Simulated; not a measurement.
**Single-point calculation, with input and output: BaTiO3**

BaTiO3 (P4mm, 15 atoms in the cell), computed with DFT, PBE, plane waves, norm-conserving potentials, no spin polarisation.

The structure derives from a Materials Project entry. Figures and captions count atoms from 1; the log counts them from 0 in places.

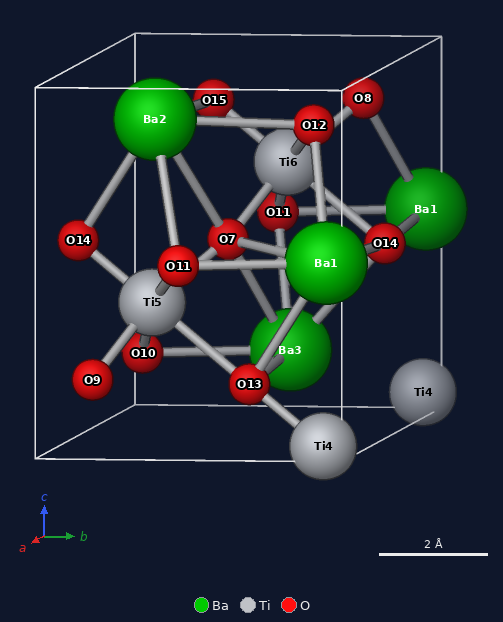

**Figure 1.** The input geometry (ball-and-stick view of the cell of the calculation, seen slightly off an axis; atoms are numbered from 1 in the order of the input).

Input:
```yaml
crystal:
  lattice:
    - [3.9854497891, -3.9854497891, 0.0]
    - [0.0, 3.9854497891, -4.2004826453]
    - [3.9854497891, 3.9854497891, 4.2004826453]
  atoms:
    - { symbol: Ba, position: [0.9695747622, 0.9391495245, 0.5304252378] }
    - { symbol: Ba, position: [0.6362414289, 0.2724828578, 0.8637585711] }
    - { symbol: Ba, position: [0.3029080956, 0.6058161911, 0.1970919044] }
    - { symbol: Ti, position: [0.9638590941, 0.9277181881, 0.0361409059] }
    - { symbol: Ti, position: [0.6305257607, 0.2610515215, 0.3694742393] }
    - { symbol: Ti, position: [0.2971924274, 0.5943848548, 0.7028075726] }
    - { symbol: O, position: [0.4799184829, 0.4598369658, 0.5200815171] }
    - { symbol: O, position: [0.1465851496, 0.7931702992, 0.8534148504] }
    - { symbol: O, position: [0.8132518162, 0.1265036325, 0.1867481837] }
    - { symbol: O, position: [0.3132518162, 0.1265036325, 0.1867481837] }
    - { symbol: O, position: [0.9799184829, 0.4598369658, 0.5200815171] }
    - { symbol: O, position: [0.6465851496, 0.7931702992, 0.8534148504] }
    - { symbol: O, position: [0.8200635145, 0.640127029, 0.1799364855] }
    - { symbol: O, position: [0.4867301812, 0.9734603624, 0.5132698188] }
    - { symbol: O, position: [0.1533968479, 0.3067936957, 0.8466031522] }
basis:
  ecutwfc: 420
kpoints:
  mp_grid: { grid: [6, 6, 4] }
hamiltonian:
  xc: pbe
  pseudopotentials: { kind: nc, accuracy: standard }
scf:
  occupations: { method: gaussian, width: 0.02 }
output:
  forces: true
  eigenvalues: true
  stress: true
```

Hardware: 2 threads of Intel Xeon (Granite Rapids), 32 GiB of memory available, shared host.

Command:
```bash
dft run input.yaml --threads 2 --pin off --max-ram 5120MiB --backend cpu --events-out ev --progress --plain --runs-dir out
```

Output:
```
Warning: basis.ecutwfc = 420 eV is below the records' recommended 1142.878222 eV, and the density's cutoff is lower with it unless basis.ecutrho_ratio is high enough to keep the records' density cutoff: compare with a run at a higher cutoff
Engine: dft, x86_64-unknown-linux-gnu
Pseudopotentials: kind: nc
Pseudopotential: Ba, nc, valence charge 10, recommended cutoff 770 eV (normal), Ba.nc.paw (PseudoDojo's, or run here from an input of PseudoDojo's; its table is named by hamiltonian.pseudopotentials.accuracy)
Pseudopotential: Ti, nc, valence charge 12, recommended cutoff 1142.878222 eV (normal), Ti.nc.paw (PseudoDojo's, or run here from an input of PseudoDojo's; its table is named by hamiltonian.pseudopotentials.accuracy)
Pseudopotential: O, nc, valence charge 6, recommended cutoff 1142.878222 eV (normal), O.nc.paw (PseudoDojo's, or run here from an input of PseudoDojo's; its table is named by hamiltonian.pseudopotentials.accuracy)
Functional definition: PBE
  parameter kappa = 0.804
  parameter beta = 0.06672455060314922
  exchange = pbe_x(kappa = kappa, mu = beta*pi^2/3)
  correlation = pbe_c(beta = beta)
Crystal: 15 atoms, lattice volume = 200.159 Å³
Basis set: ecut = 420 eV, 3911 PW (Γ), exchange–correlation on 80×80×96 points (8 copies of the dense FFT grid, shifted against one another)
Bands: 75, of which v1, the nominal top of the filled ones, is band 60 counted from 1 (59 counted from 0)
Symmetry: 6 space group operations
Space group: P4mm (ITA 99), of the structure as read, at distance tolerance 5.8e-5 Å
k-points: 47 of 144 (time reversal used)
Non-local potential: Ba, projectors of the file, l = 0: 2, l = 1: 2, l = 2: 2, l = 3: 2
Non-local potential: Ti, projectors of the file, l = 0: 2, l = 1: 2, l = 2: 2
Non-local potential: O, projectors of the file, l = 0: 2, l = 1: 2, l = 2: 1
Initial density: superposition of atomic densities (chi_scale 0.1, normalization cell, long waves kept (reshape's long-wave potential 0.00 eV rms))
Initial wavefunctions: pseudopotential atomic-orbital guess
Functional: x = pbe(κ = 0.804, μ = 0.2195149727645171), c = pbe(β = 0.06672455060314922)
SCF iter   1: F=—  HF=-11131.796080 eV  |F-HF|=—  |Δ(HF+E_count)|=         —  Δρ=1.64e-1  dr2=2.71e1  ethr=3.10e-3  ⟨swp⟩=9.1  Hψ=18059  notcnv=0  defer=44
preconditioner: auto → Resta (q_TF=auto, 2.505 Å⁻¹)  ε∞=4.9  [insulator: Δε(μ)=2.002 eV  Ē_g=12.574 eV  σ=0.020 eV  W_gap=1.00  n_scr=54 (ndim 8)  ℏωp=24.9 eV  f_vac=0.000  D(μ)=0.00/eV (n_scr^D=0)  ε∞_Penn≈4.9]
SCF iter   2: F=—  HF=-11124.303043 eV  |F-HF|=—  |Δ(HF+E_count)|=    7.49e0  Δρ=6.46e-2  dr2=4.35e0  ethr=3.10e-3  ⟨swp⟩=4.2  Hψ=7867  notcnv=0  defer=388
SCF iter   3: F=—  HF=-11123.351397 eV  |F-HF|=—  |Δ(HF+E_count)|=   9.52e-1  Δρ=2.19e-2  dr2=4.64e-1  ethr=3.10e-3  ⟨swp⟩=4.0  Hψ=7904  notcnv=0  defer=203
automatic band count: iteration 3 solves 71 bands in place of 75: the levels show a gap, and the empty bands left out lie too high to hold charge; the band table lists the bands solved (type scf.n_extra_bands for more)
SCF iter   4: F=—  HF=-11123.297120 eV  |F-HF|=—  |Δ(HF+E_count)|=   5.43e-2  Δρ=6.72e-3  dr2=6.08e-2  ethr=3.86e-4  ⟨swp⟩=3.2  Hψ=6194  notcnv=0  defer=166
automatic band count: iteration 4 solves 69 bands in place of 71: the levels show a gap, and the empty bands left out lie too high to hold charge; the band table lists the bands solved (type scf.n_extra_bands for more)
SCF iter   5: F=—  HF=-11123.300832 eV  |F-HF|=—  |Δ(HF+E_count)|=   3.71e-3  Δρ=1.28e-3  dr2=2.67e-3  ethr=5.07e-5  ⟨swp⟩=2.2  Hψ=5400  notcnv=0  defer=166
SCF iter   6: F=—  HF=-11123.301779 eV  |F-HF|=—  |Δ(HF+E_count)|=   9.47e-4  Δρ=7.46e-4  dr2=8.34e-4  ethr=2.22e-6  ⟨swp⟩=2.0  Hψ=5675  notcnv=0  defer=166
SCF iter   7: F=—  HF=-11123.301790 eV  |F-HF|=—  |Δ(HF+E_count)|=   1.11e-5  Δρ=1.17e-4  dr2=2.80e-5  ethr=6.95e-7  ⟨swp⟩=2.0  Hψ=5133  notcnv=0  defer=166
SCF iter   8: F=—  HF=-11123.277498 eV  |F-HF|=—  |Δ(HF+E_count)|=   2.43e-2  Δρ=6.17e-5  dr2=4.61e-6  ethr=2.33e-8  ⟨swp⟩=2.0  Hψ=5438  notcnv=0  defer=166
SCF iter   9: F=—  HF=-11123.277498 eV  |F-HF|=—  |Δ(HF+E_count)|=   1.48e-7  Δρ=1.11e-5  dr2=2.14e-7  ethr=3.85e-9  ⟨swp⟩=2.0  Hψ=5192  notcnv=0  defer=166
SCF iter  10: F=-11123.277498 eV  HF=-11123.277498 eV  |F-HF|=1.14e-8  |Δ(HF+E_count)|=   6.12e-8  Δρ=4.76e-6  dr2=3.09e-8  ethr=8.33e-11  ⟨swp⟩=15.2  Hψ=17517  notcnv=0
SCF 1 converged in 10 iterations: F = -11123.277498 eV  dr2 = 3.09e-8
```

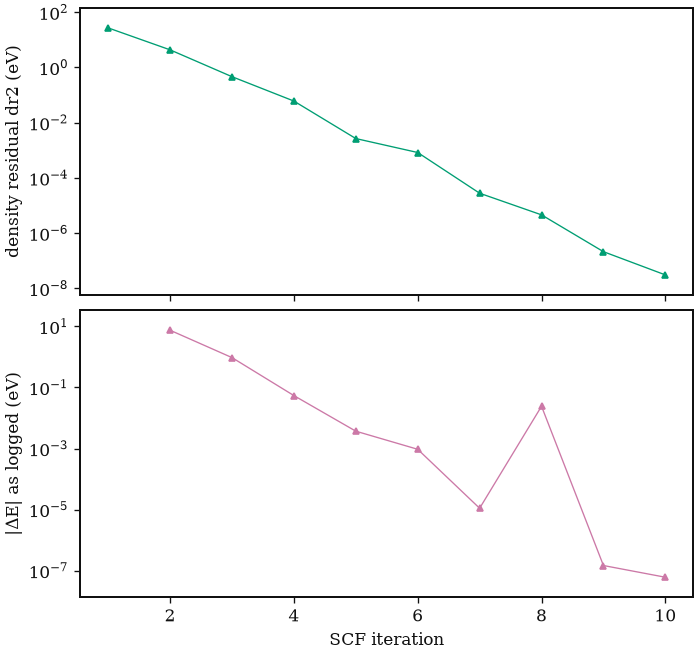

**Figure 2.** Convergence of the self-consistent field: density residual dr2 and size of the energy change against the SCF iteration. The residual falls at every step.

```
SCF converged after 10 iterations
Free energy (F): -11123.277498 eV
Harris-Foulkes:  -11123.277498 eV  (|F-HF|=1.14e-8)
Internal energy: -11123.277498 eV  (E = F + TS)
E sigma→0 (E₀):  -11123.277498 eV
Fermi energy:    11.828893 eV
--- Per-component energies (eV) ---
  E_band       = -523.987985
  E_kinetic    = 4797.154453
  E_local      = -7728.005452  (includes V_loc(G=0)·N_el)
  E_nonlocal   = -21.491856
  E_hartree    = 2384.762228
  E_xc         = -2251.821008
  E_vxc        = -2341.170383  (∫ρ·V_xc dr)
  E_ewald      = -8303.875863
  E_smearing   = -0.000000  (= −TS)
  E_closure    = 0.000000  (closes the sum)
  Σ components = -11123.277498   (vs F -11123.277498, Δ=0.00e0)
--- Forces (eV/Å), atoms counted from 1 ---
  atom   1  Ba    -0.00194160    -0.00194160     0.12986319
  atom   2  Ba    -0.00194160    -0.00194160     0.12986319
  atom   3  Ba    -0.00194160    -0.00194160     0.12986319
  atom   4  Ti    -0.00608019    -0.00608019    -1.77424265
  atom   5  Ti    -0.00608019    -0.00608019    -1.77424265
  atom   6  Ti    -0.00608019    -0.00608019    -1.77424265
  atom   7  O      0.00533726     0.00646633     0.02016027
  atom   8  O      0.00533726     0.00646633     0.02016027
  atom   9  O      0.00533726     0.00646633     0.02016027
  atom  10  O      0.00646633     0.00533726     0.02016027
  atom  11  O      0.00646633     0.00533726     0.02016027
  atom  12  O      0.00646633     0.00533726     0.02016027
  atom  13  O     -0.00376995    -0.00376995     1.60407244
  atom  14  O     -0.00376995    -0.00376995     1.60407244
  atom  15  O     -0.00376995    -0.00376995     1.60407244
  max |Σ_I F_I| component: 4.06e-5 eV/Å
--- Stress (GPa, compression-positive) ---
       -2.842357      -0.000962      -0.017275
       -0.000962      -2.842357      -0.017275
       -0.017275      -0.017275       7.432873
  P = ⅓ Tr σ = 0.5827 GPa (5.827 kbar)
--- Band table (eV; the first three rows and the last of 47) ---
  k-point 0: bands = ["-47.9800", "-47.9770", "-47.9770", "-25.1517", "-25.1517", "-25.1279", "-25.0369", "-25.0369", "-25.0257", "-25.0257", "-25.0121", "-25.0120", "-14.6528", "-14.4559", "-14.4559", "-7.9608", "-7.6090", "-7.6090", "-7.4782", "-7.3496", "-7.3496", "-7.3338", "-7.2380", "-7.2380", "-0.2476", "-0.2476", "-0.1395", "-0.1395", "0.1346", "0.1773", "0.1773", "0.2180", "0.2180", "6.0669", "6.0669", "6.6307", "6.6307", "6.8484", "6.8484", "7.2818", "7.2818", "7.6255", "7.7099", "7.7099", "7.7618", "7.7618", "7.7728", "7.7728", "8.6859", "8.6860", "9.1371", "9.5180", "9.5180", "9.5961", "9.6555", "9.6555", "9.7324", "9.7324", "10.0128", "10.0128", "13.1052", "13.6385", "13.6386", "14.8610", "15.1374", "15.1374", "15.1847", "15.1847", "15.3555"]
  k-point 1: bands = ["-48.0079", "-47.9915", "-47.9740", "-25.1546", "-25.1402", "-25.1345", "-25.0547", "-25.0519", "-25.0287", "-25.0227", "-25.0184", "-25.0116", "-14.6314", "-14.5118", "-14.4198", "-7.9515", "-7.7840", "-7.4762", "-7.4749", "-7.4199", "-7.3379", "-7.2840", "-7.2500", "-7.1990", "-0.4450", "-0.3831", "-0.1896", "-0.0229", "0.0644", "0.1617", "0.2042", "0.2982", "0.4794", "5.7346", "6.3639", "6.3757", "6.6541", "6.9770", "7.0179", "7.4441", "7.4527", "7.5922", "7.5965", "7.6493", "7.6876", "7.7697", "7.8695", "7.8701", "8.4360", "8.5033", "9.0637", "9.2172", "9.3292", "9.4581", "9.6660", "9.7373", "9.7521", "9.8283", "9.8845", "10.2970", "13.3060", "13.7445", "13.7798", "14.5507", "14.6492", "14.7933", "15.2594", "15.5722", "15.6316"]
  k-point 2: bands = ["-47.9846", "-47.9846", "-47.9359", "-25.1372", "-25.1372", "-25.1334", "-25.0303", "-25.0302", "-25.0195", "-25.0195", "-25.0195", "-25.0195", "-14.5769", "-14.5769", "-14.4075", "-7.9047", "-7.9047", "-7.4566", "-7.4566", "-7.4292", "-7.3223", "-7.3223", "-7.1735", "-7.1735", "-0.5188", "-0.5188", "-0.3118", "0.1358", "0.1358", "0.1632", "0.1632", "0.4704", "0.4704", "5.6905", "6.2863", "6.6566", "6.8763", "6.8763", "7.3243", "7.3243", "7.3556", "7.3556", "7.6732", "7.8296", "7.8296", "8.0262", "8.0262", "8.1165", "8.1165", "8.4584", "8.4584", "9.2096", "9.2096", "9.4211", "9.4211", "9.6800", "9.6800", "10.0513", "10.0513", "10.5089", "13.9088", "13.9088", "14.1161", "14.1161", "14.1406", "14.1406", "15.8823", "15.8823", "16.0632"]
  k-point 46: bands = ["-47.9784", "-47.9741", "-47.9612", "-25.1487", "-25.1400", "-25.1213", "-25.0437", "-25.0309", "-25.0297", "-25.0195", "-25.0176", "-25.0090", "-14.5345", "-14.4943", "-14.4925", "-7.9959", "-7.8472", "-7.7116", "-7.4572", "-7.4525", "-7.3920", "-7.2651", "-7.2229", "-7.2103", "-0.0606", "0.0733", "0.1394", "0.1993", "0.2095", "0.2925", "0.3935", "0.3987", "0.4959", "5.9595", "6.2420", "6.2989", "6.5425", "6.6644", "6.9226", "7.0033", "7.2438", "7.3393", "7.3664", "7.4602", "7.6726", "7.8001", "7.9653", "7.9801", "8.0521", "8.3280", "8.4307", "8.9026", "8.9806", "9.0616", "9.2801", "9.3346", "9.4646", "9.5787", "9.6757", "9.7816", "13.7975", "14.7293", "14.7461", "14.7944", "14.8358", "14.9393", "15.0819", "15.1434", "15.2777"]
```

Summary:

- outcome: converged
- space group (tolerance 0.01 Å): P4mm (99)
- electrons treated: 120
- free energy: −11123.2775 eV
- Fermi energy: 11.829 eV
- gap on the k-point mesh: 2.55 eV
- pressure: 0.58 GPa
- largest force (length of the vector): 1.774 eV/Å
- wall time: 17 s (CPU time 34 s)
- peak memory: 0.7 GiB

Settings chosen away from the usual ones: hamiltonian.pseudopotentials set to {"kind": "nc", "accuracy": "standard"}. These settings are looser than, or depart from, a standard set-up, so the numbers are not reference values for this system. Warnings of the run: the cutoff is below the recommended one.
